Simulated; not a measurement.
# V_Ga-H3 in GaP (F-43m), charge 0, part 2 of 2

Aim: the structure, spin and electronic states of V_Ga-H3 in GaP (F-43m) with charge 0. The model is a cell of 64 host atoms with 1 Ga taken out and 3 H put in.

Plane-wave PAW DFT, PBE; relaxation and single points of a defect supercell.

So far. Step 2 (Relaxation, PBE): Neighbours of the added atoms: H64: P8 1.42, H66 2.02, H65 2.02 Å; H65: P31 1.42, H66 2.02, H64 2.02 Å; H66: P46 1.42, H64 2.02, H65 2.02 Å.

### Step 3. Single point on the relaxed structure

Level of this step: plane-wave PAW DFT, PBE; single point of a neutral defect supercell on the structure relaxed with PBE.

Defect states can disperse in a cell of this size, so the energy is taken again at a 2×2×2 shifted mesh, on the relaxed structure. This run also reports how far each state near the gap is spread.

The sampling is now a 2×2×2 shifted mesh.

q0.point/input.yaml reads:

```yaml
crystal:
  checkpoint: "../q0.relax_smeared.run"
  host: checkpoint
basis:
  ecutwfc: 420
  xc_grid: 2
hamiltonian:
  xc: pbe
kpoints:
  mp_grid: { grid: [2, 2, 2], shift: [0.5, 0.5, 0.5] }
scf:
  occupations: { method: fermi_dirac, width: 0.01 }
  max_iter: 80
output:
  forces: true
  eigenvalues: true
  charged_corrections:
    epsilon: 10.63
    static_epsilon: 12.86
    defect_position: [0.5, 0.5, 0.5]
  eigenstates: { localisation: true }
  populations: true
  band_densities: [{ bands: [v1, v1] }, { bands: [c1, c1] }]
  write_density: true
  write_potential: true
  volumetric_format: npy
  elf: true
checkpoint:
  read: "../q0.relax_smeared.run"
  write: "../q0.point.run"
  compress: false
  write_wavefunctions: false
  write_every: 100000
```

The run is started by

```sh
dft run input.yaml --threads 4 --pin off --max-ram 7536MiB --backend cpu --events-out ev --progress --plain --runs-dir out
```

Numbers of over 12 decimals in the logs are rounded to 6 here.

Log:

```text
[...]
crystal.checkpoint: the structure is that of <dir>, a `relax` run, at its step 6: its result, under pbe at a charge of 0 e; 66 atoms read, 0 with a starting moment; crystal.structure_sha256 for this input is
[...]
Crystal: 66 atoms, lattice volume = 1335.349 Å³
Basis set: ecut = 420 eV, 26001 PW (Γ), exchange–correlation on 150×150×150 points (8 copies of the dense FFT grid, shifted against one another)
Bands: 349, of which v1, the nominal top of the filled ones, is band 283 counted from 1 (282 counted from 0)
Symmetry: 1 space group operations
[...]
k-points: 4 of 8 (time reversal used)
[...]
iter 1 solved again at ethr=2.21e-5 eV; its pass at ethr=3.10e-3 eV (dr2=1.25e-1 eV) is discarded
[...]
SCF iter   8: F=-141528.952064 eV  HF=-141528.952064 eV  |F-HF|=1.27e-8  |Δ(HF+E_count)|=   2.75e-7  Δρ=1.50e-6  dr2=2.67e-8  ethr=1.77e-11  ⟨swp⟩=12.2  Hψ=10243  notcnv=0
SCF 1 converged in 8 iterations: F = -141528.952064 eV  dr2 = 2.67e-8
[...]
SCF converged after 8 iterations
Free energy (F): -141528.952064 eV
[...]
Internal energy: -141528.952064 eV  (E = F + TS)
E sigma→0 (E₀):  -141528.952064 eV
Fermi energy:    7.350834 eV
[...]
--- Forces (eV/Å), atoms counted from 1 ---
  atom   1  Ga     0.00241934    -0.00262610    -0.00216037
  atom   2  Ga     0.00777079     0.00241341     0.00059963
  [... 5 atoms left out ...]
  atom   8  P     -0.02420439    -0.00913512     0.02404097
  [... 22 atoms left out ...]
  atom  31  P     -0.02411375     0.02414984    -0.00685480
  [... 14 atoms left out ...]
  atom  46  P      0.00851742     0.02450906     0.02449021
  [... 3 atoms left out ...]
  atom  50  Ga    -0.00432629    -0.01270496    -0.01330742
  atom  51  Ga     0.01236826    -0.01287117     0.00433196
  [... 1 atom left out ...]
  atom  53  P     -0.06655601     0.06505231     0.06647119
  [... 5 atoms left out ...]
  atom  59  Ga     0.01338880     0.00486209    -0.01463668
  [... 4 atoms left out ...]
  atom  64  H      0.10120018     0.07973657    -0.10060209
  atom  65  H      0.10038730    -0.09996025     0.07863904
  atom  66  H     -0.07843675    -0.10080715    -0.10129569
  max |Σ_I F_I| component: 1.71e-5 eV/Å
--- Band table (eV) ---
[...]
[... further k-points left out ...]
--- Löwdin populations: 66 sites ---
  site symbol       q [e]
     0     Ga     12.9435
     1     Ga     12.9450
  [... 5 atoms left out ...]
     7      P      4.8989
  [... 22 atoms left out ...]
    30      P      4.8989
  [... 14 atoms left out ...]
    45      P      4.8989
  [... 3 atoms left out ...]
    49     Ga     12.9483
    50     Ga     12.9483
  [... 1 atom left out ...]
    52      P      5.1829
  [... 5 atoms left out ...]
    58     Ga     12.9483
  [... 4 atoms left out ...]
    63      H      0.9753
    64      H      0.9753
    65      H      0.9753
  spilling = 0.002953 (of n_electrons = 566.000000)
--- Band densities, each state counted as filled ---
  window                                       electrons  max residual (eV)  cut levels
  bands: [v1, v1]                               2.000000             3.4e-9           1
  bands: [c1, c1]                               2.000000             1.5e-4           0
```

Run time: 3.1 min. Hardware: 4 threads of Arm Neoverse V1, shared host; peak memory 4.7 GiB; 12 min of CPU time.

The column dr2 measures how far the density is from self-consistency, as an energy; F and HF (Harris–Foulkes) agree once it is small.

Under PBE at a 2×2×2 shifted mesh the largest force component on this structure is 0.10 eV/Å, so it isn't at rest in these settings.

From eigenstates.tsv, first k-point; energies on the run's zero. The participation number counts the atoms that a state is spread over, of 66; bands count from 0.

| spin | band | energy (eV) | occupation | participation | largest share on | share |
| --- | --- | --- | --- | --- | --- | --- |
| both | 277 | 5.737 | 2.00 | 37.2 | P13 | 0.07 |
| both | 278 | 5.827 | 2.00 | 42.7 | P22 | 0.05 |
| both | 279 | 5.890 | 2.00 | 45.5 | P56 | 0.04 |
| both | 280 | 6.076 | 2.00 | 22.4 | P53 | 0.17 |
| both | 281 | 6.302 | 2.00 | 48.7 | P61 | 0.03 |
| both | 282 | 6.426 | 2.00 | 21.0 | P53 | 0.18 |
| both | 283 | 8.276 | 0.00 | 61.8 | Ga19 | 0.02 |
| both | 284 | 8.469 | 0.00 | 61.3 | P8 | 0.03 |
| both | 285 | 8.514 | 0.00 | 62.5 | Ga2 | 0.02 |
| both | 286 | 8.539 | 0.00 | 60.9 | Ga4 | 0.03 |
| both | 287 | 8.832 | 0.00 | 58.8 | Ga1 | 0.03 |

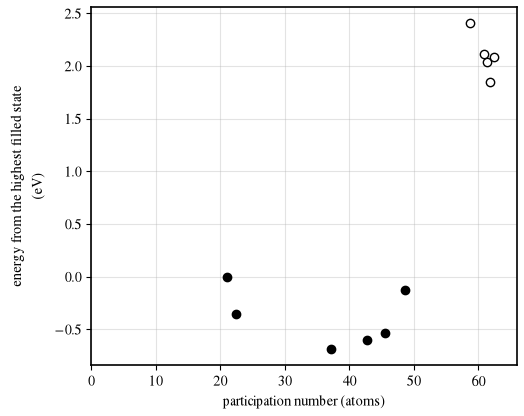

States next to the filling edge at the first k-point: energy against spread. Filled marks are occupied, open marks empty.

Under PBE at the first k-point of a 2×2×2 shifted mesh, the highest filled state is spread over 21 of 66 atoms, and the lowest empty one, 1.85 eV above it, is spread over 62 of 66 atoms.

Löwdin populations of the atoms near the centre, and their excess over far atoms of the same element, which can also hold differences between inequivalent host sites (the log counts sites from 0):

| atom | distance from the centre (Å) | electrons | excess |
| --- | --- | --- | --- |
| H64 | 1.21 | 0.975 | - |
| H65 | 1.21 | 0.975 | - |
| H66 | 1.21 | 0.975 | - |
| P53 | 2.21 | 5.183 | 0.175 |
| P8 | 2.62 | 4.899 | -0.109 |
| P31 | 2.62 | 4.899 | -0.109 |
| P46 | 2.62 | 4.899 | -0.109 |
| Ga50 | 3.82 | 12.948 | 0.004 |

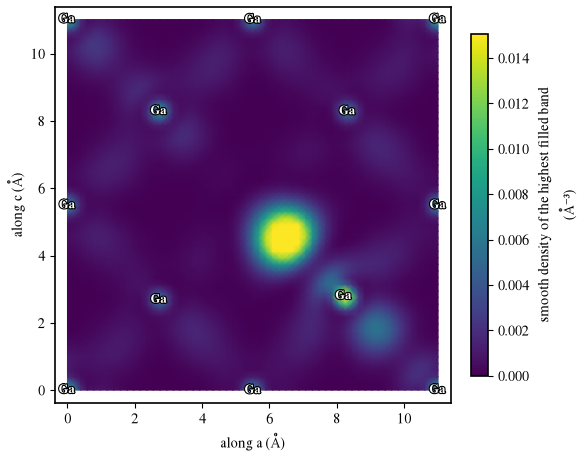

Smooth density of the highest filled band in the ac plane at fractional y = 0.500, through the centre, with atoms of Ga within 0.45 Å of it.

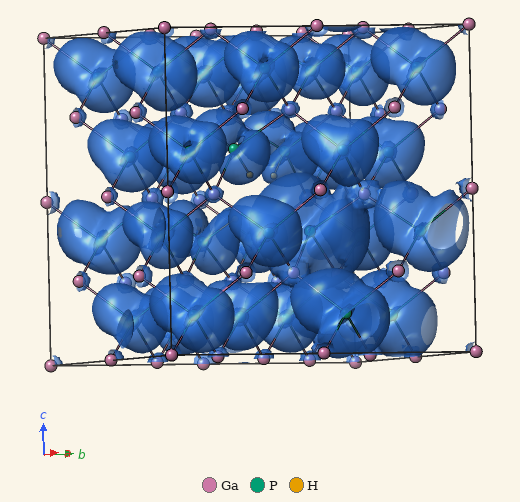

Surface of smooth density of the highest filled band = 0.0022 Å⁻³, which holds about 70 % of the integral of its size. Bonds to atoms that aren't drawn are left out.

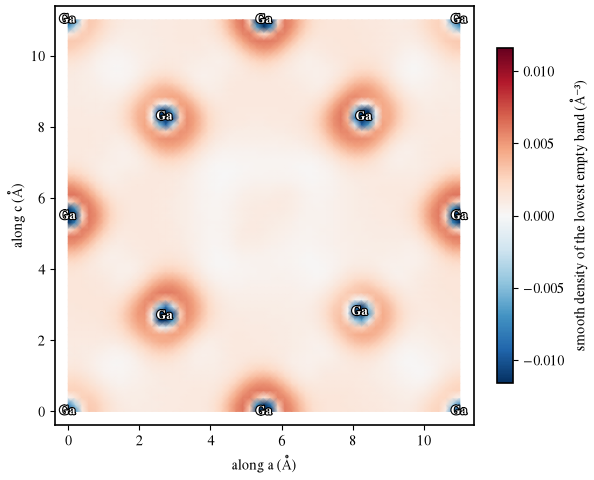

Smooth density of the lowest empty band in the ac plane at fractional y = 0.500, through the centre, with atoms of Ga within 0.45 Å of it.

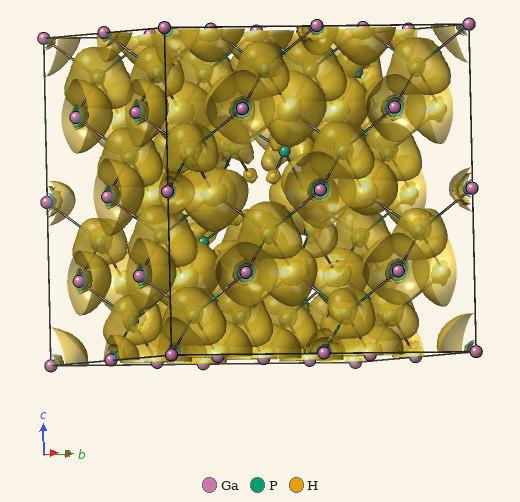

Surfaces of smooth density of the lowest empty band = ±0.0022 Å⁻³, which hold about 50 % of the integral of its size. The two colours are the two signs. Bonds to atoms that aren't drawn are left out.

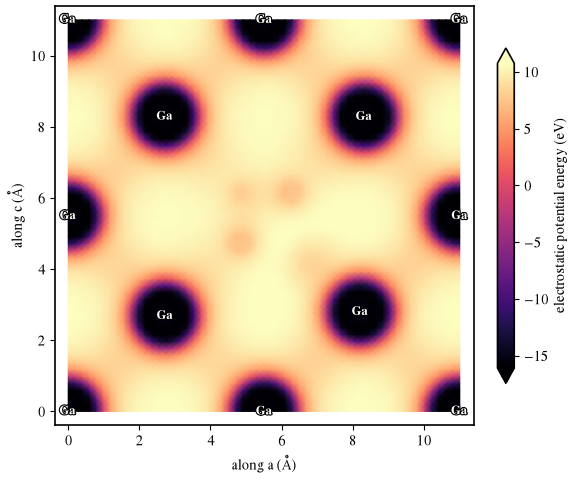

Electrostatic potential energy in the ac plane at fractional y = 0.500, through the centre, with atoms of Ga within 0.45 Å of it. With pseudopotentials it is smooth inside the atoms' cores, unlike the true potential.

From the caveats of place-levels on the PBE run of this state at a 2×2×2 shifted mesh, each cut to its opening words:

- charge 0: its displacements don't fall off away from the defect: farther atoms stand 0.016 Å off the host's places

### Step 4. Results

```
charge                                                                 : 0
total moment                                                           : none, the run has no spin polarisation
energy gained in the first finished relaxation of this state as set up : 1.52 eV, from the start as set up
largest displacement from the places given at the start                : 0.28 Å
atoms nearest to the centre                                            : H 1.21, H 1.21, H 1.21, P 2.21, P 2.62, P 2.62, P 2.62 Å
highest filled state at the first k-point                              : spread over 21 of 66 atoms
lowest empty state at the first k-point                                : 1.85 eV above it, spread over 62 of 66 atoms
```

**Reading.** At charge 0 the cell relaxes by 1.52 eV from its start (a figure that depends in part on that start) in its first finished relaxation; after the last one (PBE) atoms stand up to 0.28 Å from the places given at the start; at the first k-point the highest filled state is spread over 21 of 66 atoms and the lowest empty one lies 1.85 eV above it. place-levels (PBE) holds charge 0 at 0 μB. The energy fell by 1.522 eV from the randomly displaced start; against the sites as typed, H64 ends farthest off, by 0.28 Å, once the mean shift is taken out. Keep in mind: PBE makes the gap too small and tends to spread out bound carriers; force components of up to 0.10 eV/Å remain in a run at the final settings.

[Logs are printed without paths, hosts, clocks, repeated set-up lines and the standing remarks that a program may print on its own settings, such as how far it seeks lower states.]

[Hosts, paths, dates, database ids (printed as entryN), source tags and the programs' standing remarks are cut or masked in the printed files.]

[A defect's name tells the site on which it was built; relaxed atoms can leave that site.]

[For some hosts the program warned that the k-mesh of the response run may be too coarse for force constants and the static dielectric constant; such warnings are not shown here.]
